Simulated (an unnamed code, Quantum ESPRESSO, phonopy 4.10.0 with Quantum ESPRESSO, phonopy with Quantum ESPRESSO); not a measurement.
# YTl (Pm-3m): what a setting does to phonons from forces

Which setting is enough for the force constants of YTl (Pm-3m)?

Main program and level: Quantum ESPRESSO 7.5; DFT LDA, plane waves, GBRV ultrasoft pseudopotentials (first level).

### Step 1. Starting point

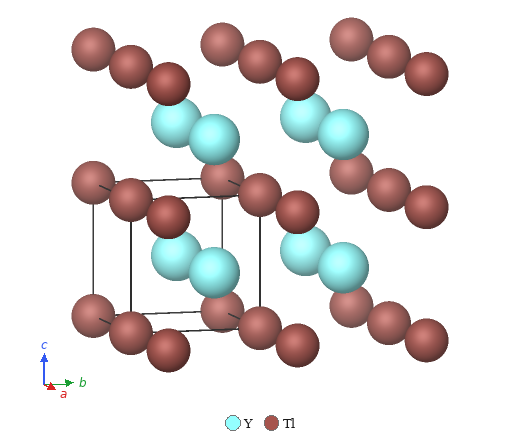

The cell as given, slightly off an axis (yttrium teal, thallium brown). 2×2×2 cells are drawn. Some periodic images of atoms are drawn too.

### Step 2. A probe with smearing

A cheap run with smearing and empty bands tells whether the crystal has a gap, which sets the smearing width and the k meshes later on.

This step: DFT LDA, scalar-relativistic, plane waves, PAW; PAW set soft_1 (unnamed code).

The input, input.yaml:

```yaml
crystal:
  lattice:
    - [3.751, 0.0, 0.0]
    - [0.0, 3.751, 0.0]
    - [0.0, 0.0, 3.751]
  atoms:
    - { symbol: "Y", position: [0.5, 0.5, 0.5] }
    - { symbol: Tl, position: [0.0, 0.0, 0.0] }
kpoints:
  mp_grid: { grid: [6, 6, 6] }
hamiltonian:
  xc: lda
  pseudopotentials: { kind: paw, paw: { folder: soft_1 }, xc_functional: pbe }
scf:
  occupations: { method: gaussian, width: 0.1 }
output:
  forces: true
  stress: true
  eigenvalues: true
```

Started as:

```sh
$ dft run input.yaml --threads 2 --pin off --max-ram 5120MiB --backend cpu --events-out ev --progress --plain --runs-dir out
```

Numbers of over 12 decimals in the logs are rounded to 6 here.

What it wrote:

```text
Engine: dft, x86_64-unknown-linux-gnu
Pseudopotentials: kind: paw
Pseudopotential: Y, paw, valence charge 11, recommended cutoff 420 eV (normal), soft_1/Y.paw
Pseudopotential: Tl, paw, valence charge 13, recommended cutoff 420 eV (normal), soft_1/Tl.paw
Functional definition: SPW92
  exchange = slater_x
  correlation = pw_c
Crystal: 2 atoms, lattice volume = 52.777 Å³
Basis set: ecut = 420 eV, 1021 PW (Γ)
Bands: 16, of which v1, the nominal top of the filled ones, is band 12 counted from 1 (11 counted from 0)
Symmetry: 48 space group operations
Space group: Pm-3m (ITA 221), of the structure as read, at distance tolerance 3.8e-5 Å
k-points: 20 of 216
Non-local potential: Y, projectors of the file, l = 0: 3, l = 1: 2, l = 2: 2, l = 3: 1
Non-local potential: Tl, projectors of the file, l = 0: 2, l = 1: 2, l = 2: 2, l = 3: 1
[...]
E_ewald      = -2019.578027
  E_core_change = 0.188144  (= ΣΔE_core)
  E_smearing   = -0.010588  (= −TS)
  E_closure    = -0.000000  (closes the sum)
  Σ components = -14894.741894   (vs F -14894.741894, Δ=0.00e0)
--- Forces (eV/Å), atoms counted from 1 ---
  atom   1  Y      0.00000000     0.00000000     0.00000000
  atom   2  Tl    -0.00000000     0.00000000     0.00000000
  max |Σ_I F_I| component: 2.42e-29 eV/Å
--- Stress (GPa, compression-positive) ---
       -2.649382       0.000000       0.000000
        0.000000      -2.649382       0.000000
        0.000000       0.000000      -2.649382
  P = ⅓ Tr σ = -2.6494 GPa (-26.494 kbar)
--- Band table (eV; the first three rows and the last of 20) ---
  k-point 0: bands = [... 8 lower, 0.5102, 2.8667, 11.7935, 11.7935, 15.0066, 15.0066, 15.0066, 15.3981]
  k-point 1: bands = [... 8 lower, 0.5157, 3.2140, 11.2014, 11.8226, 13.7697, 13.7697, 14.1335, 15.3689]
  k-point 2: bands = [... 8 lower, 0.5266, 4.1650, 9.1353, 11.8845, 12.8294, 12.8294, 15.0717, 15.3106]
  k-point 19: bands = [... 8 lower, 0.7453, 7.5029, 9.4082, 9.4082, 9.4082, 16.2423, 16.2423, 16.2423]
[key lines of the parts left out:]
SCF converged after 7 iterations
Free energy (F): -14894.741894 eV
Fermi energy:    11.850528 eV
```

Elapsed: 1.8 s, on 2 threads of AMD EPYC 7B13 (Zen 3), shared host; peak memory 0.36 GiB.

Numbers from this step:

```
pressure          : -2.649 GPa
volume per atom   : 26.39 Å³
gap on the k-mesh : 0 eV
```

No gap opens on this mesh, so smearing is kept; the start stands at -2.6 GPa.

### Step 3. Relaxing the cell, Quantum ESPRESSO LDA

A level has its own equilibrium cell, which is sought here. Plane waves with GBRV ultrasoft potentials: the basis doesn't move with the atoms and converges with the cutoff.

This step: DFT LDA, plane waves, GBRV ultrasoft pseudopotentials (Quantum ESPRESSO 7.5).

The input, relax.py:

```python
import os
import numpy as np
from ase.io import read, write
from ase.calculators.espresso import Espresso, EspressoProfile
from ase.constraints import FixSymmetry
from ase.optimize import BFGS
from ase.filters import FrechetCellFilter

def calculator(label):
    return Espresso(profile=EspressoProfile(command='mpirun -n 2 pw.x -nk 2', pseudo_dir=os.path.abspath('pseudo')), directory=label,
                    pseudopotentials={'Y': 'Y.upf', 'Tl': 'Tl.upf'}, kpts=(12, 12, 12),
                    input_data=dict(ecutwfc=54.0, ecutrho=324.0, occupations='smearing', smearing='fd', degauss=0.00735, conv_thr=1e-10,
                                    mixing_beta=0.7, electron_maxstep=200, tprnfor=True, tstress=True))

atoms = read('POSCAR')
atoms.set_constraint(FixSymmetry(atoms, symprec=1e-3))
atoms.calc = calculator('relax')
opt = BFGS(FrechetCellFilter(atoms), trajectory='relax.traj')
if not opt.run(fmax=0.002, steps=80):
    raise RuntimeError('relaxation not converged')
print('cell', atoms.cell.cellpar().round(4), 'volume per atom', round(atoms.get_volume() / len(atoms), 4))
```

The input, POSCAR:

```
Y  Tl
 1.0000000000000000
     3.7509999999999999    0.0000000000000000    0.0000000000000000
     0.0000000000000000    3.7509999999999999    0.0000000000000000
     0.0000000000000000    0.0000000000000000    3.7509999999999999
 Y   Tl 
   1   1
Direct
  0.5000000000000000  0.5000000000000000  0.5000000000000000
  0.0000000000000000  0.0000000000000000  0.0000000000000000
```

Started as:

```sh
$ python relax.py
```

What it wrote:

```text
[clock times left out]
Step          Energy          fmax
BFGS:    0    -3234.924842        0.509213
BFGS:    1    -3234.933937        0.399819
BFGS:    2    -3234.946747        0.012666
BFGS:    3    -3234.946849        0.000669
cell [ 3.6895  3.6895  3.6895 90.     90.     90.    ] volume per atom 25.1122
```

The steps of the relaxation:

```tsv
step	energy less that of the first step (eV)	volume (Å³)
1	0.0000	52.78
2	-0.0091	52.20
3	-0.0219	50.16
4	-0.0220	50.22
```

```tsv
conventional cell, symmetrised	before	after	change
a (Å)	3.751	3.690	-1.6 %
b (Å)	3.751	3.690	-1.6 %
c (Å)	3.751	3.690	-1.6 %
volume (Å³/atom)	26.39	25.11	-4.8 %
```

The relaxed structure:

```
CELL_PARAMETERS angstrom
3.68953 0.00000 0.00000
0.00000 3.68953 0.00000
0.00000 0.00000 3.68953
ATOMIC_POSITIONS crystal
Y 0.50000 0.50000 0.50000
Tl 0.00000 0.00000 0.00000
```

Numbers from this step:

```
volume per atom : 25.11 Å³
```

The cutoff is raised for this step, since the stress converges more slowly than the forces and a low one would shrink the cell.

### Step 4. Displaced cells, k mesh 16×16×16

At the zone centre all cells move alike, so single atoms of the unit cell are moved, by 0.02 Å along the few directions that symmetry leaves unlike.

The input, forces.py:

```python
import os
import numpy as np
from ase.io import read, write
from ase.calculators.espresso import Espresso, EspressoProfile
from glob import glob

def calculator(label):
    return Espresso(profile=EspressoProfile(command='mpirun -n 2 pw.x -nk 2', pseudo_dir=os.path.abspath('pseudo')), directory=label,
                    pseudopotentials={'Y': 'Y.upf', 'Tl': 'Tl.upf'}, kpts=(16, 16, 16),
                    input_data=dict(ecutwfc=40.0, ecutrho=240.0, occupations='smearing', smearing='fd', degauss=0.00735, conv_thr=1e-10,
                                    mixing_beta=0.7, electron_maxstep=200, tprnfor=True, tstress=False))

forces = []
for name in sorted(glob('POSCAR-*')):
    atoms = read(name, format='vasp')
    atoms.calc = calculator(name.replace('POSCAR', 'disp'))
    forces.append(atoms.get_forces())
    print(name, 'energy', round(atoms.get_potential_energy(), 6), 'eV  largest force', round(float(abs(forces[-1]).max()), 5), 'eV/A', flush=True)
np.save('forces.npy', np.array(forces))
```

The input, POSCAR:

```
Y  Tl
 1.0000000000000000
     3.6895325999999988    0.0000000000000000    0.0000000000000000
     0.0000000000000000    3.6895325999999988    0.0000000000000000
     0.0000000000000000    0.0000000000000000    3.6895325999999988
 Y   Tl 
   1   1
Direct
  0.4999999999999999  0.4999999999999999  0.4999999999999999
  0.0000000000000000  0.0000000000000000  0.0000000000000000
```

The input, displace.py:

```python
import phonopy
from phonopy.interface.calculator import read_crystal_structure, write_supercells_with_displacements

cell, info = read_crystal_structure('POSCAR', interface_mode='vasp')
ph = phonopy.Phonopy(cell, supercell_matrix=[1, 1, 1], primitive_matrix='P')
ph.generate_displacements(distance=0.02)
write_supercells_with_displacements('vasp', ph.supercell, ph.supercells_with_displacements)
ph.save('phonopy_disp.yaml')
print(len(ph.supercells_with_displacements), 'displaced supercells of', len(ph.supercell), 'atoms')
```

Started as:

```sh
$ python displace.py
$ python forces.py
```

What it wrote:

```text
POSCAR-001 energy -3234.90729 eV  largest force 0.05151 eV/A
POSCAR-002 energy -3234.90735 eV  largest force 0.0515 eV/A
```

The largest force component is 0.052 eV/Å. The forces are taken at 40 Ry, well under the cutoff of the relaxation, so they carry a larger basis error.

### Step 5. From forces to phonons, k mesh 16×16×16

Forces over shifts give the constants, symmetry fills in the rest, and the drift of the forces is removed so that the acoustic modes vanish at Γ.

The input, phonons.py:

```python
import numpy as np
import phonopy

ph = phonopy.load('phonopy_disp.yaml', produce_fc=False, is_nac=False)
f = np.load('forces.npy')
ph.forces = f - f.mean(axis=1, keepdims=True)
ph.produce_force_constants()
ph.symmetrize_force_constants()
ph.run_qpoints([[0, 0, 0]])
print('THz', np.round(ph.qpoints.frequencies[0], 3))
ph.set_irreps([0, 0, 0], degeneracy_tolerance=0.05)
ph.show_irreps()
```

Started as:

```sh
$ python phonons.py
```

What it wrote:

```text
THz [-0.    -0.     0.     3.187  3.187  3.187]

-------------------------------
  Irreducible representations
-------------------------------
q-point: [0. 0. 0.]
Point group: m-3m
Point group at q-point: m-3m

Original rotation matrices:

     1         2         3         4         5         6
 --------  --------  --------  --------  --------  --------
  1  0  0  -1  0  0   0 -1  0   0  1  0  -1  0  0   1  0  0
  0  1  0   0 -1  0   1  0  0  -1  0  0   0 -1  0   0  1  0
  0  0  1   0  0 -1   0  0  1   0  0 -1   0  0  1   0  0 -1

     7         8         9        10        11        12
 --------  --------  --------  --------  --------  --------
  0  1  0   0 -1  0   1  0  0  -1  0  0   0 -1  0   0  1  0
 -1  0  0   1  0  0   0 -1  0   0  1  0  -1  0  0   1  0  0
  0  0  1   0  0 -1   0  0 -1   0  0  1   0  0 -1   0  0  1

    13        14        15        16        17        18
 --------  --------  --------  --------  --------  --------
 -1  0  0   1  0  0   0  1  0   0 -1  0   0  0  1   0  0 -1
  0  1  0   0 -1  0   1  0  0  -1  0  0   1  0  0  -1  0  0
  0  0 -1   0  0  1   0  0 -1   0  0  1   0  1  0   0 -1  0

    19        20        21        22        23        24
 --------  --------  --------  --------  --------  --------
  0  0  1   0  0 -1   0  0  1   0  0 -1   0  0  1   0  0 -1
  0 -1  0   0  1  0  -1  0  0   1  0  0   0  1  0   0 -1  0
  1  0  0  -1  0  0   0 -1  0   0  1  0  -1  0  0   1  0  0

    25        26        27        28        29        30
 --------  --------  --------  --------  --------  --------
  0  0 -1   0  0  1   0  0 -1   0  0  1   0  0 -1   0  0  1
  1  0  0  -1  0  0   0 -1  0   0  1  0  -1  0  0   1  0  0
  0 -1  0   0  1  0  -1  0  0   1  0  0   0  1  0   0 -1  0

    31        32        33        34        35        36
 --------  --------  --------  --------  --------  --------
  0  0 -1   0  0  1   0  1  0   0 -1  0   1  0  0  -1  0  0
[...]
37        38        39        40        41        42
 --------  --------  --------  --------  --------  --------
[...]
43        44        45        46        47        48
 --------  --------  --------  --------  --------  --------
[...]
Transformation matrix:

 1.000  0.000  0.000
 0.000  1.000  0.000
 0.000  0.000  1.000

Rotation matrices after transformation matrix:

     E         i        C4        S4       C4^2       sgh
 --------  --------  --------  --------  --------  --------
[...]
C4        S4       C4^2       sgh       C2        sgd
 --------  --------  --------  --------  --------  --------
[...]
C4^2       sgh       C2        sgd       C3        S6
 --------  --------  --------  --------  --------  --------
[...]
C2        sgd       C3        S6        C4        S4
 --------  --------  --------  --------  --------  --------
[...]
C3        S6        C2        sgd       C3        S6
 --------  --------  --------  --------  --------  --------
[...]
C4        S4        C3        S6        C4        S4
 --------  --------  --------  --------  --------  --------
[...]
0  1  0   0 -1  0   0  0  1   0  0 -1   0  0  1   0  0 -1
  1  0  0  -1  0  0   1  0  0  -1  0  0   0 -1  0   0  1  0

    C3        S6        C2        sgd       C3        S6
 --------  --------  --------  --------  --------  --------
  0 -1  0   0  1  0  -1  0  0   1  0  0   0 -1  0   0  1  0
  0  0  1   0  0 -1   0  0  1   0  0 -1   0  0 -1   0  0  1
 -1  0  0   1  0  0   0  1  0   0 -1  0   1  0  0  -1  0  0

    C2        sgd       C3        S6        C4        S4
 --------  --------  --------  --------  --------  --------
 -1  0  0   1  0  0   0  1  0   0 -1  0   1  0  0  -1  0  0
  0  0 -1   0  0  1   0  0 -1   0  0  1   0  0 -1   0  0  1
  0 -1  0   0  1  0  -1  0  0   1  0  0   0  1  0   0 -1  0

Character table:

  1 (  -0.000): T1u
    ( 3,   0.0) ( 3, 180.0) ( 1,   0.0) ( 1, 180.0) ( 1, 180.0) ( 1,   0.0)
    ( 1,   0.0) ( 1, 180.0) ( 1, 180.0) ( 1,   0.0) ( 1, 180.0) ( 1,   0.0)
    ( 1, 180.0) ( 1,   0.0) ( 1, 180.0) ( 1,   0.0) ( 0,   0.0) ( 0,   0.0)
    ( 1, 180.0) ( 1,   0.0) ( 0,   0.0) ( 0,   0.0) ( 1,   0.0) ( 1, 180.0)
    ( 0,   0.0) ( 0,   0.0) ( 1, 180.0) ( 1,   0.0) ( 0,   0.0) ( 0,   0.0)
    ( 1,   0.0) ( 1, 180.0) ( 0,   0.0) ( 0,   0.0) ( 1,   0.0) ( 1, 180.0)
    ( 0,   0.0) ( 0,   0.0) ( 1, 180.0) ( 1,   0.0) ( 0,   0.0) ( 0,   0.0)
    ( 1, 180.0) ( 1,   0.0) ( 0,   0.0) ( 0,   0.0) ( 1,   0.0) ( 1, 180.0)

  4 (   3.187): T1u
    ( 3,   0.0) ( 3, 180.0) ( 1,   0.0) ( 1, 180.0) ( 1, 180.0) ( 1,   0.0)
    ( 1,   0.0) ( 1, 180.0) ( 1, 180.0) ( 1,   0.0) ( 1, 180.0) ( 1,   0.0)
    ( 1, 180.0) ( 1,   0.0) ( 1, 180.0) ( 1,   0.0) ( 0,   0.0) ( 0,   0.0)
    ( 1, 180.0) ( 1,   0.0) ( 0,   0.0) ( 0,   0.0) ( 1,   0.0) ( 1, 180.0)
    ( 0,   0.0) ( 0,   0.0) ( 1, 180.0) ( 1,   0.0) ( 0,   0.0) ( 0,   0.0)
    ( 1,   0.0) ( 1, 180.0) ( 0,   0.0) ( 0,   0.0) ( 1,   0.0) ( 1, 180.0)
    ( 0,   0.0) ( 0,   0.0) ( 1, 180.0) ( 1,   0.0) ( 0,   0.0) ( 0,   0.0)
    ( 1, 180.0) ( 1,   0.0) ( 0,   0.0) ( 0,   0.0) ( 1,   0.0) ( 1, 180.0)
```

Worked out from the results:

- highest optical zone-centre mode (no LO-TO term): 106.3 cm⁻¹
- lowest optical zone-centre mode: 106.3 cm⁻¹

No LO-TO term; unit eigenvectors of the mass-weighted matrix. The modes at Γ (shares of kinetic energy by element, %):

```tsv
mode	frequency (cm⁻¹)	symmetry	Y %	Tl %
1	0.0	T1u	30	70
2	0.0	T1u	30	70
3	0.0	T1u	30	70
4	106.3	T1u	70	30
5	106.3	T1u	70	30
6	106.3	T1u	70	30
```

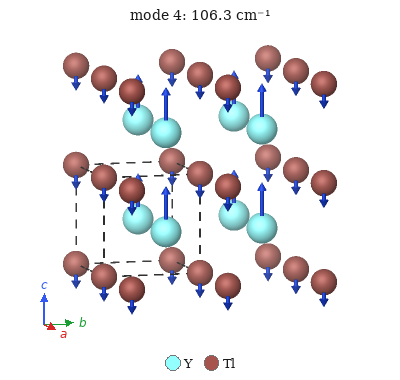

Displacement patterns of mode 4 at Γ; arrows are exaggerated. 2×2×2 cells are drawn. Some periodic images of atoms are drawn too.

The lowest optical mode at Γ lies at 106 cm⁻¹.

### Step 6. Forces on displaced atoms, k mesh 4×4×4

Forces are sums over the zone, so the k mesh is scanned at a fixed cell.

Edit forces.py of step 4 so:

```diff
@@ -8,3 +8,3 @@
     return Espresso(profile=EspressoProfile(command='mpirun -n 2 pw.x -nk 2', pseudo_dir=os.path.abspath('pseudo')), directory=label,
-                    pseudopotentials={'Y': 'Y.upf', 'Tl': 'Tl.upf'}, kpts=(16, 16, 16),
+                    pseudopotentials={'Y': 'Y.upf', 'Tl': 'Tl.upf'}, kpts=(4, 4, 4),
                     input_data=dict(ecutwfc=40.0, ecutrho=240.0, occupations='smearing', smearing='fd', degauss=0.00735, conv_thr=1e-10,
```

POSCAR is that of step 4.

displace.py is that of step 4.

Started as:

```sh
$ python displace.py
$ python forces.py
```

What it wrote:

```text
POSCAR-001 energy -3234.910934 eV  largest force 0.05645 eV/A
POSCAR-002 energy -3234.910994 eV  largest force 0.0564 eV/A
```

Hardware: 2 MPI ranks.

The largest force component is 0.056 eV/Å.

### Step 7. From forces to phonons, k mesh 4×4×4

phonons.py is that of step 5.

Started as:

```sh
$ python phonons.py
```

What it wrote:

```text
THz [-0.    -0.     0.     3.336  3.336  3.336]

-------------------------------
  Irreducible representations
-------------------------------
q-point: [0. 0. 0.]
Point group: m-3m
Point group at q-point: m-3m

Original rotation matrices:

     1         2         3         4         5         6
 --------  --------  --------  --------  --------  --------
  1  0  0  -1  0  0   0 -1  0   0  1  0  -1  0  0   1  0  0
  0  1  0   0 -1  0   1  0  0  -1  0  0   0 -1  0   0  1  0
  0  0  1   0  0 -1   0  0  1   0  0 -1   0  0  1   0  0 -1

     7         8         9        10        11        12
 --------  --------  --------  --------  --------  --------
[...]
13        14        15        16        17        18
 --------  --------  --------  --------  --------  --------
[...]
37        38        39        40        41        42
[...]
43        44        45        46        47        48
[...]
Transformation matrix:

 1.000  0.000  0.000
 0.000  1.000  0.000
 0.000  0.000  1.000

[...]
C4        S4       C4^2       sgh       C2        sgd
[...]
C4^2       sgh       C2        sgd       C3        S6
[...]
C2        sgd       C3        S6        C4        S4
[...]
C3        S6        C2        sgd       C3        S6
[...]
C4        S4        C3        S6        C4        S4
[...]
C3        S6        C2        sgd       C3        S6
 --------  --------  --------  --------  --------  --------
[...]
C2        sgd       C3        S6        C4        S4
 --------  --------  --------  --------  --------  --------
[...]
0  0 -1   0  0  1   0  0 -1   0  0  1   0  0 -1   0  0  1
  0 -1  0   0  1  0  -1  0  0   1  0  0   0  1  0   0 -1  0

Character table:

  1 (  -0.000): T1u
    ( 3,   0.0) ( 3, 180.0) ( 1,   0.0) ( 1, 180.0) ( 1, 180.0) ( 1,   0.0)
    ( 1,   0.0) ( 1, 180.0) ( 1, 180.0) ( 1,   0.0) ( 1, 180.0) ( 1,   0.0)
    ( 1, 180.0) ( 1,   0.0) ( 1, 180.0) ( 1,   0.0) ( 0,   0.0) ( 0,   0.0)
[...]
4 (   3.336): T1u
[...]
( 0,   0.0) ( 0,   0.0) ( 1, 180.0) ( 1,   0.0) ( 0,   0.0) ( 0,   0.0)
    ( 1, 180.0) ( 1,   0.0) ( 0,   0.0) ( 0,   0.0) ( 1,   0.0) ( 1, 180.0)
```

The highest optical mode goes from 106 cm⁻¹ in the first run to 111 cm⁻¹ in the same cell.

### Step 8. Side by side: Quantum ESPRESSO LDA GBRV ultrasoft 40 (own cell), k 16x16x16 and Quantum ESPRESSO LDA GBRV ultrasoft 40, k 4x4x4

Both runs label their modes, so like is set beside like.

Numbers from this step:

```yaml
root_mean_square_difference: 4.96 cm⁻¹
largest_difference: 4.96 cm⁻¹
```

Optical modes, paired by symmetry label. Frequencies side by side, by row:

```tsv
q (reciprocal lattice)	mode	Quantum ESPRESSO LDA GBRV ultrasoft 40 (own cell), k 16x16x16 (cm⁻¹)	Quantum ESPRESSO LDA GBRV ultrasoft 40, k 4x4x4 (cm⁻¹)
0 0 0	4	106.3	111.3
0 0 0	5	106.3	111.3
0 0 0	6	106.3	111.3
```

The largest difference on the solved modes is 5.0 cm⁻¹, 4.7 % of the first level's highest frequency, on a mode that goes from 106 to 111 cm⁻¹.

### Step 9. Forces on displaced atoms, k mesh 6×6×6

Edit forces.py of step 6 so:

```diff
@@ -8,3 +8,3 @@
     return Espresso(profile=EspressoProfile(command='mpirun -n 2 pw.x -nk 2', pseudo_dir=os.path.abspath('pseudo')), directory=label,
-                    pseudopotentials={'Y': 'Y.upf', 'Tl': 'Tl.upf'}, kpts=(4, 4, 4),
+                    pseudopotentials={'Y': 'Y.upf', 'Tl': 'Tl.upf'}, kpts=(6, 6, 6),
                     input_data=dict(ecutwfc=40.0, ecutrho=240.0, occupations='smearing', smearing='fd', degauss=0.00735, conv_thr=1e-10,
```

POSCAR is that of step 6.

displace.py is that of step 6.

Started as:

```sh
$ python displace.py
$ python forces.py
```

What it wrote:

```text
POSCAR-001 energy -3234.877994 eV  largest force 0.04972 eV/A
POSCAR-002 energy -3234.878053 eV  largest force 0.04971 eV/A
```

Hardware: 2 MPI ranks.

The largest force component is 0.050 eV/Å.

(Part 1 of 2 ends here.)

[Host names and launcher messages were left out of these logs when they were recorded.]

[Logs are printed without paths, hosts, clocks, repeated set-up lines and the standing remarks that a program may print on its own settings, such as how far it seeks lower states.]

[Hosts, paths, dates, database ids (printed as entryN), source tags and the programs' standing remarks are cut or masked in the printed files.]
